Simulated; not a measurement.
# SmZn (Pm-3m): from the cell to its phonons, part 2 of 2

Aim: the vibrations of SmZn (Pm-3m), their spectra, and whether the structure is stable.

DFT PBEsol, scalar-relativistic, plane waves, PAW.

So far. Step 5 (The orders compared): The start carried on is the antiferromagnetic, q = (0, 0, 0.5) one. Step 7 (Relaxing to small forces for the phonons): The forces vanish by symmetry and the pressure is -0.001 GPa, within the tolerances set. The cell now holds 23.76 Å³/atom. Within 0.01 Å the structure now has space group P4/mmm, not the Pm-3m of the start. The relaxed cell has a = 3.603, c = 3.661 Å (conventional setting).

In doubt: a part-filled 4f shell, where there is one, can sit in one of many states, so energies may not be the lowest and differences between runs may mislead; derivatives with an open 4f shell can jump between states, which bears on forces and vibrations.

## 8. Zone-centre response

The zone centre comes first: it holds the modes that light can see, as far as symmetry allows. No field response is asked, since the mesh shows no gap.

Input file input.yaml:

```yaml
crystal:
  lattice:
    - [3.6028211507, 0.0, 0.0]
    - [0.0, 3.6028211507, 0.0]
    - [0.0, 0.0, 7.3219626529]
  atoms:
    - { symbol: Sm, position: [0.0, 0.0, 0.0], spin: 6.23 }
    - { symbol: Sm, position: [0.0, 0.0, 0.5], spin: -6.23 }
    - { symbol: Zn, position: [0.5, 0.5, 0.25] }
    - { symbol: Zn, position: [0.5, 0.5, 0.75] }
kpoints:
  mp_grid: { grid: [12, 12, 6] }
hamiltonian:
  xc: pbesol
scf:
  occupations: { method: gaussian, width: 0.15 }
output:
  eigenvalues: true
  populations: true
magnetization:
  spin_polarized: true
phonons:
  method: dfpt
```

Command:

```bash
$ dft run input.yaml --threads 8 --pin off --max-ram 14336MiB --backend cpu --events-out ev --progress --plain --runs-dir out
```

Numbers of over 12 decimals in the logs are rounded to 6 here.

Log:

```text
[...]
zone centre: on kpoints.mp_grid the ground state, and the responses unless they are solved on pairs of k-points, stand on 196 of the mesh's 864 k-points, reduced under 4 symmetry operations, with k and −k counted as one. Each operation leaves every solved displacement unchanged or reverses it
[...]
Crystal: 4 atoms, lattice volume = 95.041 Å³
Basis set: ecut = 420 eV, 1849 PW (Γ), exchange–correlation on 50×50×100 points (8 copies of the dense FFT grid, shifted against one another)
Bands: 42, of which v1, the nominal top of the filled ones, is band 28 counted from 1 (27 counted from 0)
Symmetry: 16 space group operations
[...]
k-points: 112 of 864
[...]
Starting moments: Σ|m| = 12.46 μB on 2 of 4 sites
[...]
SCF 1 converged in 13 iterations: F = -22852.459483 eV  dr2 = 9.91e-9
[...]
a single point of the input's cell can leave the moments in the input for a lower state (scf.lower_state_search): this run first made a single point of its cell. This run's own SCFs start from the density of the state that the single point found, with the moments in the input. The single point stayed on the moments in the input.
k-points: 196 of 864 (irreducible under 4 space group operations, time reversal used)
[...]
Stability of the state it starts from, as read at its close in the collinear treatment: not read negative (Ritz values of 1 − χ₀K, real part plus size of imaginary part, from 0.60 to 0.65, by its mixing steps under the symmetry group of the SCF that read it); its run was given moments
[...]
SCF iter   1: F=—  HF=-22852.459483 eV  |F-HF|=—  |Δ(HF+E_count)|=         —  Δρ=7.27e-7 (↑7.27e-7 ↓7.27e-7)  dr2=3.34e-9  dr2_m=4.96e-11  M=0.000 μB ∫|m|=11.891 μB  β_m=0.65  ethr=5.46e-8  ⟨swp⟩=4.0  Hψ=57499  notcnv=0
eigensolver tolerance schedule: the retry pair's looser diagonalisation over-reported the residual by 9168.08 of it (diagonalisation noise at 0.19 of the residual, at the tolerance the schedule requests for it); recorded, not acted on — ethr = c·dr2/N_el stays at c = 1.0e-1
[...]
SCF iter   2: F=—  HF=-22852.459483 eV  |F-HF|=—  |Δ(HF+E_count)|=   3.38e-8  Δρ=4.55e-7 (↑4.55e-7 ↓4.55e-7)  dr2=1.40e-9  dr2_m=1.40e-11  M=0.000 μB ∫|m|=11.891 μB  β_m=0.65  ethr=5.96e-12  ⟨swp⟩=3.3  Hψ=18796  notcnv=0
[...]
SCF iter   8: F=-22852.459483 eV  HF=-22852.459483 eV  |F-HF|=0.00e0  |Δ(HF+E_count)|=    0.00e0  Δρ=8.37e-9 (↑8.37e-9 ↓8.37e-9)  dr2=1.61e-13  dr2_m=2.46e-14  M=0.000 μB ∫|m|=11.891 μB  ethr=1.00e-12  ⟨swp⟩=4.1  Hψ=30009  notcnv=0
SCF 2 converged in 8 iterations: F = -22852.459483 eV  dr2 = 1.61e-13
DFPT response loops at Γ: preconditioner auto → Kerker (q_TF=auto, 2.498 Å⁻¹) (partly filled bands, converged f_vac=0.000); β = 1.00, the filter's whole step (`scf.mixing.beta` (0.30) is not read by the response loops under this deck's `scf.mixing.preconditioner`; to damp them name `kerker` or `kerker_dos`, under which they read `scf.mixing.beta`, and type it under 1.00, their step now; both keys bind the ground state too); Broyden in place of MSR1
SCF converged after 8 iterations
Magnetization: 0.0000 μB (28.0000 up, 28.0000 down)
Absolute magnetization: 11.9013 μB (∫|ρ↑−ρ↓|, with the PAW one-centre terms)
[...]
Per-site moments (μB) at R_I (Å): [(5.659457, 1.294018), (-5.659457, 1.294018), (1.1073668203549816e-15, 1.294018), (-1.1788022039310987e-15, 1.294018)]
Free energy (F): -22852.459483 eV
[...]
Internal energy: -22852.290004 eV  (E = F + TS)
E sigma→0 (E₀):  -22852.374743 eV
Entropy (-TS):   -0.169479 eV (-42.370 meV/atom)
Fermi energy:    11.573814 eV
[...]
--- Band table (eV; the first three rows and the last of 392) ---
  k-point 0 ↑: bands = [... 24 lower, 11.3023, 11.4033, 11.4903, 11.4903, 11.6801, 11.9146, 12.7306, 13.4628, ... 10 higher]
  k-point 1 ↑: bands = [... 24 lower, 11.3002, 11.4017, 11.4890, 11.4890, 11.6912, 11.9098, 12.7093, 13.5583, ... 10 higher]
  k-point 2 ↑: bands = [... 24 lower, 11.2962, 11.3988, 11.4865, 11.4865, 11.7140, 11.7818, 12.6661, 13.8105, ... 10 higher]
  k-point 195 ↓: bands = [... 24 lower, 11.0263, 11.2568, 11.2568, 11.3517, 11.6015, 11.7145, 11.7145, 13.2534, ... 10 higher]
--- Phonons (Γ-DFPT): 6 representative perturbations + reference, on 196 of 864 k-points (Σ response iterations 41) ---
  k mesh reduced under 4 symmetry operations, with k and −k counted as one. Each operation leaves every solved displacement unchanged or reverses it
  ASR residual: 5.097e-5 → 0.000e0 eV/Å²; symmetrization residual: 1.627e-6 eV/Å²
  ASR residual per site (eV/Å²): 1.04e-5 5.10e-5 4.39e-6 4.39e-6
  Γ frequencies (cm⁻¹): 0.00 0.00 0.00 77.29 77.29 95.70 96.48 116.70 116.70 132.87 132.87 135.09
  non-analytic LO–TO correction: not included (Born effective charges unavailable; polar crystals: no LO–TO splitting at Γ)
--- Löwdin populations: 4 sites ---
  site symbol       q [e]    m [muB]
     0     Sm     16.9060     6.0090
     1     Sm     16.9060    -6.0090
     2     Zn     10.8996    -0.0000
     3     Zn     10.8996    -0.0000
  spilling = 0.006943 (of n_electrons = 56.000000)
```

The job ended after 3.6 min (8 threads of Intel Xeon Platinum 8259CL at 2.50GHz (Skylake/Cascade Lake), shared host; peak memory 4.2 GiB).

Reading the cycles: dr2 is the Hartree energy of the density residual (eV), the measure of convergence; HF is the Harris–Foulkes estimate of the energy, which meets the free energy F at convergence.

Numbers from this step:

- site moments: 5.659, -5.659, 1.11e-15, -1.18e-15 μB
- sum-rule residual before enforcement: 5.10e-5 eV/Å²
- highest optical mode at the zone centre (no LO-TO term): 135.1 cm⁻¹
- lowest optical zone-centre mode: 77.29 cm⁻¹

Patterns of degenerate modes are one choice out of their space. The modes at Γ (shares of kinetic energy by element, %):

| mode | frequency (cm⁻¹) | Sm % | Zn % |
| --- | --- | --- | --- |
| 1 | 0.0 | 70 | 30 |
| 2 | 0.0 | 70 | 30 |
| 3 | 0.0 | 70 | 30 |
| 4 | 77.3 | 100 | 0 |
| 5 | 77.3 | 100 | 0 |
| 6 | 95.7 | 100 | 0 |
| 7 | 96.5 | 0 | 100 |
| 8 | 116.7 | 0 | 100 |
| 9 | 116.7 | 0 | 100 |
| 10 | 132.9 | 30 | 70 |
| 11 | 132.9 | 30 | 70 |
| 12 | 135.1 | 30 | 70 |

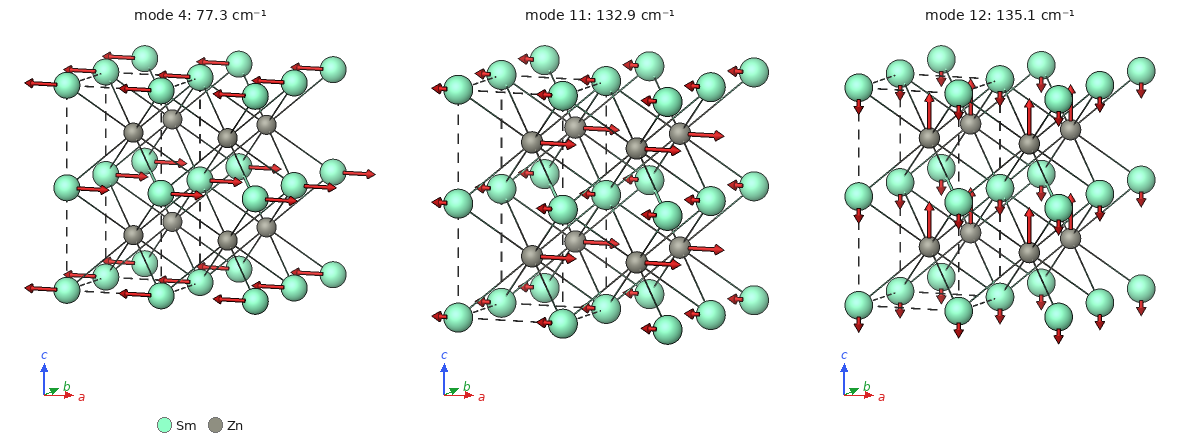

Displacement patterns of modes 4, 11 and 12 at Γ; arrows are exaggerated. 2×2×1 cells are drawn. Some periodic images of atoms are drawn too.

Before it was imposed, the acoustic sum rule was missed by 5.1e-5 eV/Å². Small misses are needed for a sound result but don't prove that mesh and cutoff are converged. The lowest optical mode is real, 77.3 cm⁻¹.

## 9. Phonons on a q mesh

The mesh has a single point along some directions, so zone-edge points there are not solved. Linear response on a 2×2×1 q mesh gives force constants as far as a supercell of that size would.

Edit input.yaml of step 8 so:

```diff
@@ -23 +23,9 @@
   method: dfpt
+  qmesh: [2, 2, 1]
+  temperatures: { t_max: 1000, t_step: 50 }
+  qpath:
+    path:
+      - [[0.0, 0.0, 0.0], [0.0, 0.5, 0.0], [0.5, 0.5, 0.0], [0.0, 0.0, 0.0], [0.0, 0.0, 1.0], [0.0, 0.5, 1.0], [0.5, 0.5, 1.0], [0.0, 0.0, 1.0]]
+      - [[0.0, 0.5, 0.0], [0.0, 0.5, 1.0]]
+      - [[0.5, 0.5, 0.0], [0.5, 0.5, 1.0]]
+    npoints: 10
```

Log:

```text
[...]
Crystal: 4 atoms, lattice volume = 95.041 Å³
Basis set: ecut = 420 eV, 1849 PW (Γ), exchange–correlation on 50×50×100 points (8 copies of the dense FFT grid, shifted against one another)
Bands: 42, of which v1, the nominal top of the filled ones, is band 28 counted from 1 (27 counted from 0)
Symmetry: 16 space group operations
[...]
k-points: 112 of 864
[...]
Starting moments: Σ|m| = 12.46 μB on 2 of 4 sites
[...]
SCF 1 converged in 13 iterations: F = -22852.459483 eV  dr2 = 9.91e-9
[...]
SCF iter   6: F=-22852.459483 eV  HF=-22852.459483 eV  |F-HF|=3.64e-12  |Δ(HF+E_count)|=    0.00e0  Δρ=3.23e-8 (↑3.23e-8 ↓3.23e-8)  dr2=1.23e-12  dr2_m=4.06e-13  M=0.000 μB ∫|m|=11.891 μB  ethr=1.00e-12  ⟨swp⟩=4.9  Hψ=20304  notcnv=0
SCF 2 converged in 6 iterations: F = -22852.459483 eV  dr2 = 1.23e-12
phonons: the bands overlap, so this run is a metal and interpolates without the dipole-dipole term. If the crystal is really an insulator or semiconductor, its LO-TO splitting is missing
NSCF: frozen V_eff on 112 k-points
WARN: eigensolver did not converge in 10 slots of this pass, the one above among them; of largest residual over every band (σ=↑ k=98): 1 band(s) unlocked (lowest unlocked band 41, counted from 0; max residual 1.63e-3 eV among the unlocked bands, 1.63e-3 eV over every band); of lowest unlocked band (σ=↑ k=48): band 41
[...]
DFPT response loops at q = (0, 0, 0) (fractional): preconditioner auto → Kerker (q_TF=auto, 2.498 Å⁻¹) (partly filled bands, converged f_vac=0.000); β = 1.00, the filter's whole step (`scf.mixing.beta` (0.30) is not read by the response loops under this deck's `scf.mixing.preconditioner`; to damp them name `kerker` or `kerker_dos`, under which they read `scf.mixing.beta`, and type it under 1.00, their step now; both keys bind the ground state too); Broyden in place of MSR1
[...]
SCF converged after 6 iterations
Magnetization: 0.0000 μB (28.0000 up, 28.0000 down)
Absolute magnetization: 11.9013 μB (∫|ρ↑−ρ↓|, with the PAW one-centre terms)
[...]
Per-site moments (μB) at R_I (Å): [(5.659457, 1.294018), (-5.659457, 1.294018), (9.046591196044505e-16, 1.294018), (-9.838437362649502e-16, 1.294018)]
Free energy (F): -22852.459483 eV
[...]
Internal energy: -22852.290004 eV  (E = F + TS)
E sigma→0 (E₀):  -22852.374743 eV
Entropy (-TS):   -0.169479 eV (-42.370 meV/atom)
Fermi energy:    11.573814 eV
[...]
--- Band table (eV; the first three rows and the last of 224) ---
  k-point 0 ↑: bands = [... 24 lower, 11.3023, 11.4033, 11.4903, 11.4903, 11.6801, 11.9146, 12.7306, 13.4628, ... 10 higher]
  k-point 1 ↑: bands = [... 24 lower, 11.3002, 11.4017, 11.4890, 11.4890, 11.6912, 11.9098, 12.7093, 13.5583, ... 10 higher]
  k-point 2 ↑: bands = [... 24 lower, 11.2962, 11.3988, 11.4865, 11.4865, 11.7140, 11.7818, 12.6661, 13.8105, ... 10 higher]
  k-point 111 ↓: bands = [... 24 lower, 11.0263, 11.2568, 11.2568, 11.3517, 11.6015, 11.7145, 11.7145, 13.2534, ... 10 higher]
--- Phonons (Γ-DFPT): 6 representative perturbations + reference (Σ response iterations 21) ---
  ASR residual: 3.886e-5 → 0.000e0 eV/Å²; symmetrization residual: 1.671e-6 eV/Å²
  ASR residual per site (eV/Å²): 3.89e-5 1.13e-5 2.78e-6 2.78e-6
[...]
--- Phonons (arbitrary-q DFPT): 3 irreducible q on the 2×2×1 mesh ---
  q = [0.0000, 0.0000, 0.0000] (star 1, of the zone-centre solve; hermiticity 8.23e-7, symmetrization 1.56e-12): -0.00 -0.00 -0.00 77.29 77.29 95.70 96.48 116.70 116.70 132.87 132.87 135.09
  q = [0.0000, -0.5000, 0.0000] (star 2, 9 solved perturbations on 196 of 864 k-point pairs; hermiticity 2.25e-6, symmetrization 9.70e-14): 28.27 28.38 65.00 76.44 76.60 93.87 95.40 117.34 117.85 119.82 120.08 121.51
  q = [-0.5000, -0.5000, 0.0000] (star 1, 6 solved perturbations in 924 linear systems a pass and spin channel, the states on 196 of 864 k-point pairs; hermiticity 2.43e-6, symmetrization 1.68e-11): 28.28 28.28 64.09 94.34 94.42 94.42 98.10 101.03 101.03 119.63 120.09 120.09
  sum rule: each row above includes the acoustic sum rule's correction from the zone centre's row sums; it moved no ω² by more than (0.27 cm⁻¹)²
  mesh force constants: q→R imaginary residual 9.98e-18; ASR residual 3.886e-5 → 0.000e0 eV/Å²; symmetrization residual 1.776e-15 eV/Å²
  interpolated dispersion: 93 rows × 12 modes
  density of states and harmonic sums: on the 18×18×9 q-mesh, interpolated from the force constants of a 2×2×1 supercell (no non-analytic term)
  largest difference from the sums on the solved wave vectors: F 1.49e-1 eV, S 2.13e-4 and C_V 6.45e-5 eV/K
  zero-point energy: 0.066763 eV/cell   skipped modes (ω ≤ 0): 3   left out of the sums: 8.57e-5 of the cell's modes: C_V's classical limit lies that fraction below 3 k_B per atom; for a crystal, a wire or a layer, F and S can be off by more, and a phonons.interpolated_qmesh denser along its periods is the remedy for the sampling
--- Löwdin populations: 4 sites ---
  site symbol       q [e]    m [muB]
     0     Sm     16.9060     6.0090
     1     Sm     16.9060    -6.0090
     2     Zn     10.8996    -0.0000
     3     Zn     10.8996    -0.0000
  spilling = 0.006943 (of n_electrons = 56.000000)
```

It took 6.6 min on 8 threads; peak memory 4.6 GiB; 48 min of CPU time.

This step gave:

- site moments: 5.659, -5.659, 9.05e-16, -9.84e-16 μB
- sum-rule residual before enforcement: 3.89e-5 eV/Å²
- lowest mode on the q mesh (acoustic modes at Γ apart): 28.27 cm⁻¹
- highest frequency at a solved wavevector (no LO-TO term at Γ): 135.1 cm⁻¹

Frequencies (cm⁻¹) solved at each irreducible wavevector; negative means imaginary. Frequencies by wavevector, by row:

| q in reciprocal lattice units | star | mode 1 | mode 2 | mode 3 | mode 4 | mode 10 | mode 11 | mode 12 |
| --- | --- | --- | --- | --- | --- | --- | --- | --- |
| 0 0 0 | 1 | 0 | 0 | 0 | 77.3 | 132.9 | 132.9 | 135.1 |
| 0 -0.5 0 | 2 | 28.3 | 28.4 | 65 | 76.4 | 119.8 | 120.1 | 121.5 |
| -0.5 -0.5 0 | 1 | 28.3 | 28.3 | 64.1 | 94.3 | 119.6 | 120.1 | 120.1 |

Symmetry leaves 3 wavevectors to solve. The lowest mode among them, the acoustic zeros apart, lies at q = (0, -0.5, 0) and is real, 28.3 cm⁻¹.

## 10. Summary of results

| Property | Result |
| --- | --- |
| space group after relaxation (within 0.01 Å) | P4/mmm |
| volume per atom | 23.8 Å³ |
| electronic character | no gap on this mesh |
| highest optical mode at the zone centre (no LO-TO term) | 135 cm⁻¹ |
| lowest optical zone-centre mode | 77.3 cm⁻¹ |
| lowest mode on the q mesh (acoustic modes at Γ apart) | 28.3 cm⁻¹ |
| imaginary modes on the 2×2×1 q mesh | none |
| net magnetic moment of the cell as run | 0 μB |

What this shows: The structure is a minimum as far as tested: no mode is imaginary at the 3 irreducible wavevectors of the 2×2×1 mesh, and the softest away from the acoustic zeros lies at 28 cm⁻¹. The optical modes at Γ span 77 to 135 cm⁻¹. The highest mode in this list at Γ, 135.1 cm⁻¹, has its largest share on Zn (70 % of the kinetic energy). The q mesh is too sparse to interpolate, so only the solved wavevectors are given. The magnetic order is imposed (antiferromagnetic, q = (0, 0, 0.5), in the reciprocal basis of the primitive cell) and the runs use its cell of 4 atoms, a multiple of the chemical cell, so that Γ here also holds zone-boundary modes of the chemical cell; it can lower the symmetry of the database entry. The magnetic state is the one that the run reached from its starting moments; a lower one was not ruled out. With no gap, or one that is small against the smearing, the frequencies hang on the k mesh and the smearing, most of all near Kohn anomalies. The 4f shell is treated without a U, so valence and screening may be off. Spin-orbit coupling is left out, which can matter for the heavy elements here. A phonon run warned that its eigensolver left some bands unconverged in a pass. These are harmonic frequencies at zero temperature: anharmonic shifts, linewidths and thermal expansion are left out.

[Logs are printed without paths, hosts, clocks, repeated set-up lines and the standing remarks that a program may print on its own settings, such as how far it seeks lower states.]

[Hosts, paths, dates, database ids (printed as entryN), source tags and the programs' standing remarks are cut or masked in the printed files.]
